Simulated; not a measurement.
**(ClMg-mu-F)2 (Mg2Cl2F2): one molecule under many settings**

How do the results and run time of (ClMg-mu-F)2 (Mg2Cl2F2) respond when the settings are drawn wide?

Computed with an electronic-structure code, Gaussian basis. Level: the settings change from run to run.

## 1. The molecule

An earlier r2SCAN-D4/def2-SVP relaxation fixed the geometry.

6 atoms, charge 0, spin multiplicity 1.

Atoms are counted from 1 here; the program's logs count them from 0.

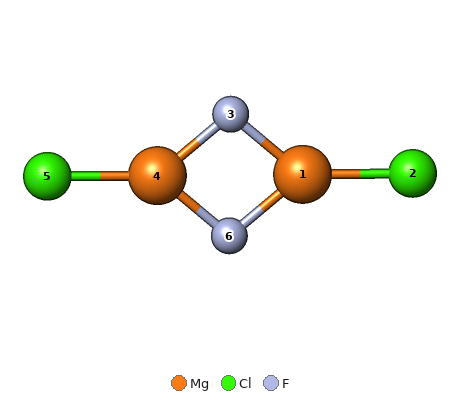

The structure; magnesium orange, chlorine green, fluorine light blue; atoms are numbered from 1 in the order of the file.

## 2. wPBEh/6-31G

Set apart from the defaults: charge +1, multiplicity 2, restricted open-shell orbitals, the search for lower states set to full.

Input file in.yaml:

```yaml
crystal:
  periodic: [false, false, false]
  atoms:
    - {symbol: Mg, position_ang: [1.138118, -0.120837, 0.894082]}
    - {symbol: Cl, position_ang: [2.864713, -0.302412, 2.247654]}
    - {symbol: F, position_ang: [0.765233, 0.170375, -0.952749]}
    - {symbol: Mg, position_ang: [-1.139693, 0.117876, -0.892454]}
    - {symbol: Cl, position_ang: [-2.861864, 0.303366, -2.251172]}
    - {symbol: F, position_ang: [-0.766508, -0.168369, 0.954639]}
basis:
  gaussian: {orbitals: 6-31G}
total_charge: 1
magnetization: {spin_polarized: false, initial_magnetization: 1}
hamiltonian: {xc: {name: wPBEh}}
scf: {lower_state_search: full}
```

Run with:

```bash
$ dft run in.yaml --threads 4 --pin off --events-out ev --progress --plain --max-ram 3916MiB
```

What it wrote:

```text
Functional definition: wPBEh
  name "wPBEh"
  cite "Heyd, Scuseria & Ernzerhof, J. Chem. Phys. 118, 8207 (2003) doi:10.1063/1.1564060"
  cite "Krukau, Vydrov, Izmaylov & Scuseria, J. Chem. Phys. 125, 224106 (2006) doi:10.1063/1.2404663"
  cite "Heyd & Scuseria, J. Chem. Phys. 120, 7274 (2004) doi:10.1063/1.1668634"
  cite "Ernzerhof & Perdew, J. Chem. Phys. 109, 3313 (1998) doi:10.1063/1.476928"
  cite "Perdew, Burke & Ernzerhof, Phys. Rev. Lett. 77, 3865 (1996) doi:10.1103/PhysRevLett.77.3865"
  parent pbe
  parameter a = 0.25
  parameter omega = 0.11/bohr
  exchange = wpbe_x - a*pbe_x_sr(omega) + a*exact_x_sr(omega)
  correlation = pbe_c
710 factors; integrals over basis functions are off by at most 1.8e-4 eV
98 factors; integrals over basis functions are off by at most 1.8e-6 eV
mean field evaluation 1: about -41336.6824 eV, gradient 8.0e1 eV
mean field evaluation 2: about -41336.7598 eV, gradient 7.9e1 eV
mean field evaluation 4: about -41344.2539 eV, gradient 2.7e1 eV
mean field evaluation 8: about -41344.5318 eV, gradient 1.8e1 eV
mean field evaluation 16: about -41346.9371 eV, gradient 2.8e-3 eV
mean field evaluation 32: about -41303.4729 eV, gradient 6.6e1 eV
mean field evaluation 64: about -41346.9368 eV, gradient 2.1e-1 eV
mean field evaluation 96: about -41346.9363 eV, gradient 5.0e-2 eV
mean field evaluation 128: about -41336.7369 eV, gradient 8.0e1 eV
mean field evaluation 160: about -41289.0875 eV, gradient 6.6e1 eV
mean field evaluation 192: about -41289.2734 eV, gradient 6.9e1 eV
mean field evaluation 224: about -41137.4293 eV, gradient 2.4e2 eV
mean field evaluation 256: about -41346.4026 eV, gradient 9.0e0 eV
mean field -41346.93709470 eV, -1519.4719122696 hartree, gradient 2.0e-6 eV, S^2 0.750000; 20 other end points of the search recorded, 0 dependent functions left out
reference -41346.93716138 eV, -1519.4719147202 hartree; 38, 37 occupied and 32, 33 virtual orbitals, 710 factors
Total energy: -41346.93716138 eV, -1519.4719147202 hartree
```

It took 40 s on 4 threads of Arm Neoverse N1, shared host.

## 3. wB97M-V/def2-SVPD

Set apart from the defaults: unrestricted orbitals, density fitting with def2-universal-jkfit.

in.yaml, as its differences from that of step 2:

```diff
@@ -10,6 +10,5 @@
 basis:
-  gaussian: {orbitals: 6-31G}
-total_charge: 1
-magnetization: {spin_polarized: false, initial_magnetization: 1}
-hamiltonian: {xc: {name: wPBEh}}
-scf: {lower_state_search: full}
+  gaussian: {orbitals: def2-SVPD, fitting: {mean_field: def2-universal-jkfit}}
+magnetization: {spin_polarized: true, initial_magnetization: 0}
+hamiltonian: {xc: {name: wB97M-V}}
+scf: {omitted_lower_state_checks: [starts]}
```

The command is unchanged.

What it wrote:

```text
Functional definition: wB97M-V
  name "wB97M-V"
  cite "Mardirossian & Head-Gordon, J. Chem. Phys. 144, 214110 (2016) doi:10.1063/1.4952647"
  cite "Becke, J. Chem. Phys. 107, 8554 (1997) doi:10.1063/1.475007"
  cite "Vydrov & Van Voorhis, J. Chem. Phys. 133, 244103 (2010) doi:10.1063/1.3521275"
  # Of w^i u^j: cxij and so on, Table III.
  parameter omega = 0.3/bohr
  parameter cx = 0.15
  parameter cx01 = 1.007
  parameter cx10 = 0.259
  parameter css00 = 0.443
  parameter css04 = -1.437
  parameter css10 = -4.535
  parameter css20 = -3.390
  parameter css43 = 4.278
  parameter cos00 = 1.000
  parameter cos10 = 1.358
  parameter cos20 = 2.924
  parameter cos21 = -8.812
  parameter cos60 = -1.390
  parameter cos61 = 9.142
  parameter b = 6.0
  parameter c = 0.01
  gx(w, u) = 1 - cx + cx01*u + cx10*w
  gss(w, u) = css00 + css04*u^4 + css10*w + css20*w^2 + css43*w^4*u^3
  gos(w, u) = cos00 + cos10*w + (cos20 + cos21*u)*w^2 + (cos60 + cos61*u)*w^6
  exchange = spin_sum(e_x_unif_sr(omega)*gx(b97_w, b97_u_x)) + cx*exact_x_sr(omega) + exact_x_lr(omega)
  correlation = spin_sum(e_c_pw_mod_same_spin*gss(b97_w, b97_u_same))
      + integral(e_c_pw_mod_opposite_spin*gos(b97_w_opposite, b97_u_opposite)) + vv10(b, c)
these checks for a lower state are left out or cut short: starts
634 factors; integrals over basis functions are off by at most 1.8e-1 eV
634 factors; integrals over basis functions are off by at most 1.5e-3 eV
mean field evaluation 1: about -41355.8066 eV, gradient 3.5e1 eV
mean field evaluation 2: about -41356.2851 eV, gradient 3.8e1 eV
mean field evaluation 4: about -41360.5361 eV, gradient 9.4e-1 eV
mean field evaluation 8: about -41360.5444 eV, gradient 1.1e-2 eV
mean field -41360.54443405 eV, -1519.9719727673 hartree, gradient 5.0e-5 eV, S^2 0.000000; 0 other end points of the search recorded, 0 dependent functions left out
reference -41360.54449833 eV, -1519.9719751297 hartree; 38, 38 occupied and 104, 104 virtual orbitals, 634 factors
Total energy: -41360.54449833 eV, -1519.9719751297 hartree
Checks for a lower state left out: starts
```

Run time: 25 s. Hardware: 4 threads of Arm Neoverse N1, shared host; peak memory 0.84 GiB.

⟨S²⟩ 0.000.

## 4. PBE0/def2-mTZVP

Options: unrestricted orbitals, atoms shaken by 0.15 Å.

Input file in.yaml:

```yaml
crystal:
  periodic: [false, false, false]
  atoms:
    - {symbol: Mg, position_ang: [1.067708, 0.106610, 0.724328]}
    - {symbol: Cl, position_ang: [2.925044, -0.068444, 2.441553]}
    - {symbol: F, position_ang: [0.733409, -0.013088, -0.612459]}
    - {symbol: Mg, position_ang: [-1.224389, 0.350684, -0.984514]}
    - {symbol: Cl, position_ang: [-2.858326, 0.318093, -2.354069]}
    - {symbol: F, position_ang: [-0.683606, -0.149798, 0.993944]}
basis:
  gaussian: {orbitals: def2-mTZVP}
magnetization: {spin_polarized: true, initial_magnetization: 0}
hamiltonian: {xc: {name: PBE0}}
scf: {omitted_lower_state_checks: [starts]}
output: {forces: true}
```

Same command.

What it wrote:

```text
Functional definition: PBE0
  name "PBE0"
  cite "Adamo & Barone, J. Chem. Phys. 110, 6158 (1999) doi:10.1063/1.478522"
  cite "Perdew, Burke & Ernzerhof, Phys. Rev. Lett. 77, 3865 (1996) doi:10.1103/PhysRevLett.77.3865"
  parent pbe
  parameter a = 0.25
  parameter kappa = 0.804
  parameter beta = 0.06672455060314922
  exchange = (1 - a)*pbe_x(kappa = kappa, mu = beta*pi^2/3) + a*exact_x
  correlation = pbe_c(beta = beta)
these checks for a lower state are left out or cut short: starts
955 factors; integrals over basis functions are off by at most 6.5e-4 eV
mean field evaluation 1: about -41349.0662 eV, gradient 4.7e1 eV
mean field evaluation 2: about -41343.1992 eV, gradient 6.7e1 eV
mean field evaluation 4: about -41355.8249 eV, gradient 1.9e0 eV
mean field evaluation 8: about -41356.0412 eV, gradient 2.3e-1 eV
mean field evaluation 16: about -41356.0414 eV, gradient 1.6e-5 eV
mean field -41356.04144298 eV, -1519.8064908978 hartree, gradient 1.6e-5 eV, S^2 0.000000; 0 other end points of the search recorded, 0 dependent functions left out
the calculation of the forces begins
reference -41356.04148760 eV, -1519.8064925375 hartree; 38, 38 occupied and 72, 72 virtual orbitals, 955 factors
Total energy: -41356.04148760 eV, -1519.8064925375 hartree
Atom 0 at     1.067708     0.106610     0.724328 Å, force     8.257370     1.120511    24.371147 eV/Å
Atom 1 at     2.925044    -0.068444     2.441553 Å, force    -1.361719     0.254200    -1.369346 eV/Å
Atom 2 at     0.733409    -0.013088    -0.612459 Å, force    -5.007269    -1.026596   -24.645640 eV/Å
Atom 3 at    -1.224389     0.350684    -0.984514 Å, force     1.302316    -1.102470     1.879505 eV/Å
Atom 4 at    -2.858326     0.318093    -2.354069 Å, force    -0.469546     0.122849    -0.478777 eV/Å
Atom 5 at    -0.683606    -0.149798     0.993944 Å, force    -2.721152     0.631506     0.243111 eV/Å
Dipole moment:    -0.513157     0.547302    -0.856187 e Å
Checks for a lower state left out: starts
```

It took 4.6 s on 4 threads of Arm Neoverse N1, shared host.

Largest force 25.756 eV/Å, dipole 5.47 D, ⟨S²⟩ 0.000.

## 5. B2PLYP/def2-SVP

Options: multiplicity 3, atoms shaken by 0.03 Å.

Input file in.yaml:

```yaml
crystal:
  periodic: [false, false, false]
  atoms:
    - {symbol: Mg, position_ang: [1.149354, -0.123981, 0.885904]}
    - {symbol: Cl, position_ang: [2.824017, -0.323578, 2.262526]}
    - {symbol: F, position_ang: [0.705749, 0.114959, -0.946309]}
    - {symbol: Mg, position_ang: [-1.215915, 0.183212, -0.880017]}
    - {symbol: Cl, position_ang: [-2.844901, 0.297266, -2.260630]}
    - {symbol: F, position_ang: [-0.777090, -0.176838, 0.935760]}
basis:
  gaussian: {orbitals: def2-SVP}
magnetization: {spin_polarized: true, initial_magnetization: 2}
hamiltonian: {xc: {name: B2PLYP}}
output: {forces: true}
```

The command is unchanged.

What it wrote:

```text
Functional definition: B2PLYP
  name "B2PLYP"
  cite "Grimme, J. Chem. Phys. 124, 034108 (2006) doi:10.1063/1.2148954"
  cite "Becke, Phys. Rev. A 38, 3098 (1988) doi:10.1103/PhysRevA.38.3098"
  cite "Lee, Yang & Parr, Phys. Rev. B 37, 785 (1988) doi:10.1103/PhysRevB.37.785"
  parameter a = 0.53
  parameter c = 0.27
  exchange = (1 - a)*b88_x + a*exact_x
  correlation = (1 - c)*lyp_c + c*(mp2_os + mp2_ss)
872 factors; integrals over basis functions are off by at most 2.2e-4 eV
mean field evaluation 1: about -41326.5244 eV, gradient 3.5e1 eV
mean field evaluation 2: about -41326.6124 eV, gradient 3.5e1 eV
mean field evaluation 4: about -41330.7360 eV, gradient 1.2e1 eV
mean field evaluation 8: about -41332.0632 eV, gradient 4.2e-1 eV
mean field evaluation 16: about -41332.0670 eV, gradient 8.6e-3 eV
mean field evaluation 32: about -41332.0671 eV, gradient 8.8e-5 eV
mean field evaluation 64: about -41332.0670 eV, gradient 1.9e-3 eV
mean field evaluation 96: about -41326.4982 eV, gradient 3.3e1 eV
mean field evaluation 128: about -41331.9012 eV, gradient 4.6e-1 eV
mean field evaluation 160: about -41331.9472 eV, gradient 1.6e-3 eV
mean field -41332.06705442 eV, -1518.9254483687 hartree, gradient 9.0e-10 eV, S^2 2.003599; 8 other end points of the search recorded, 0 dependent functions left out
14 core orbitals not correlated: weight in the atoms' cores, before any rotation towards them, 1.000 or more for the frozen orbitals, at most 0.000 for the correlated occupied ones
reference -41332.06722584 eV, -1518.9254546684 hartree; 25, 23 occupied and 61, 63 virtual orbitals, 872 factors
second order -22.82170290 eV of doubles, -0.00000000 eV of singles
the calculation of the forces begins
Total energy: -41338.22908563 eV, -1519.1518988388 hartree
Atom 0 at     1.149354    -0.123981     0.885904 Å, force    -3.072421     0.467515    -2.405421 eV/Å
Atom 1 at     2.824017    -0.323578     2.262526 Å, force     3.122809    -0.434061     2.593502 eV/Å
Atom 2 at     0.705749     0.114959    -0.946309 Å, force     0.028105     0.132037    -0.700897 eV/Å
Atom 3 at    -1.215915     0.183212    -0.880017 Å, force     1.217544    -0.225774     0.767447 eV/Å
Atom 4 at    -2.844901     0.297266    -2.260630 Å, force    -0.822008     0.094877    -0.643541 eV/Å
Atom 5 at    -0.777090    -0.176838     0.935760 Å, force    -0.474029    -0.034594     0.388910 eV/Å
Dipole moment:     1.076069    -0.142944     0.932274 e Å
```

It took 62 s on 4 threads of Arm Neoverse N1, shared host.

Largest force 4.082 eV/Å, dipole 6.87 D, ⟨S²⟩ 2.004.

## 6. All runs side by side

| level | charge | multiplicity | geometry | functions | energy (eV) | time |
| --- | --- | --- | --- | --- | --- | --- |
| wPBEh/6-31G | 1 | 2 | relaxed | 70 | -41346.937 | 40 s |
| wB97M-V/def2-SVPD | 0 | 1 | relaxed | 142 | -41360.544 | 25 s |
| PBE0/def2-mTZVP | 0 | 1 | shaken | 110 | -41356.041 | 4.6 s |
| B2PLYP/def2-SVP | 0 | 3 | shaken | 100 | -41338.229 | 62 s |

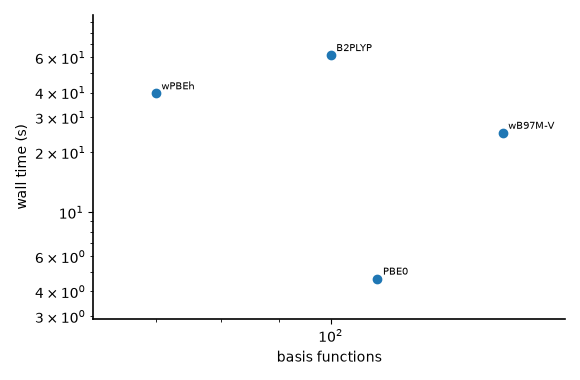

Wall time against the number of basis functions (shared host).

## 7. Summary of results

| quantity | value |
| --- | --- |
| runs | 4 |
| quickest | PBE0/def2-mTZVP, 4.6 s |
| slowest | B2PLYP/def2-SVP, 62 s |

**Reading.** The runs differ in state or geometry as well as level, so their energies can't be set against each other. Run time spans a factor of 13, from PBE0/def2-mTZVP to B2PLYP/def2-SVP. The jobs differ in tasks and options as well as level.
